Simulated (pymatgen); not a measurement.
# Si seen with X-rays and with neutrons

Si in the cubic space group Fd3̄m; a = 5.427 Å. Both patterns were computed from this one structure by kinematic theory, for Co Kα₁ radiation (1.7890 Å) and neutrons of 1.225 Å (nuclear scattering alone). The axis Q = 4π sin θ/λ doesn’t depend on the wavelength, so lines of the same planes stand at the same place.

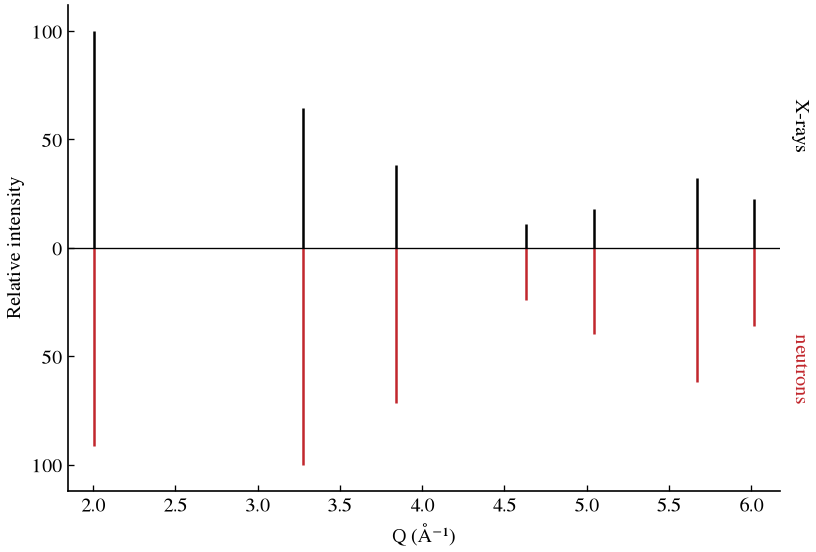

In the range that both cover, (111) (d = 3.133 Å) is the strongest line with X-rays and (220) (d = 1.919 Å) with neutrons. (220) goes from 64 % with X-rays to 100 % with neutrons. The X-ray pattern was computed with the atoms at rest, the neutron pattern with a B factor of 0.8 Å². Both patterns are scaled to their strongest line in the range shown; lines under about 0.5 % are missing.

The crystal structure behind this run, an ordinary form of Si, was measured under non-ambient conditions.

What the underlying runs cost (pymatgen, Si), all on 1 thread of Arm Neoverse V1, shared host:

| run | wall time |
| --- | --- |
| X-ray powder pattern | 1.8 s |
| neutron powder pattern | 1.6 s |
